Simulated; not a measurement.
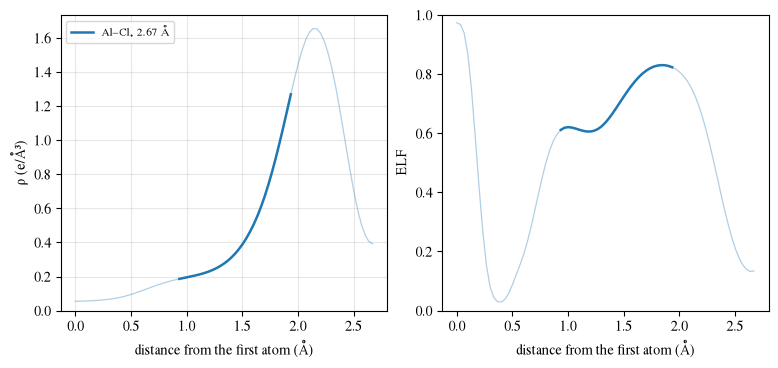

*Al12Cl (slab). Valence charge density (pseudo) and electron localisation function along straight lines between neighbouring atoms. Thin, pale parts lie inside the atomic spheres.*

A point of a scan over the structure, not its minimum; not relaxed (largest force 1.8 eV/Å); computed without spin polarisation; PAW files of the earlier set (soft_1).

Level of theory: DFT PBE+D3(BJ), scalar-relativistic, plane waves, PAW.

The density is the valence pseudo-density of a PAW calculation; it isn't the true density close to the nuclei.

**What can be read from the curves?**

Al–Cl (2.67 Å): ρ is about 0.28 e/Å³ halfway; the ELF peaks at about 0.85 in the valence shell of Cl, 0.8 Å from its nucleus, and drops to about 0.60 between the two atoms.

The PBE+D3(BJ) single point behind this (13 atoms in its input) took 22 s (wall time) on one thread of Arm Neoverse V2, with a peak memory of 0.63 GiB. The host was shared with other jobs. The program was a development build.
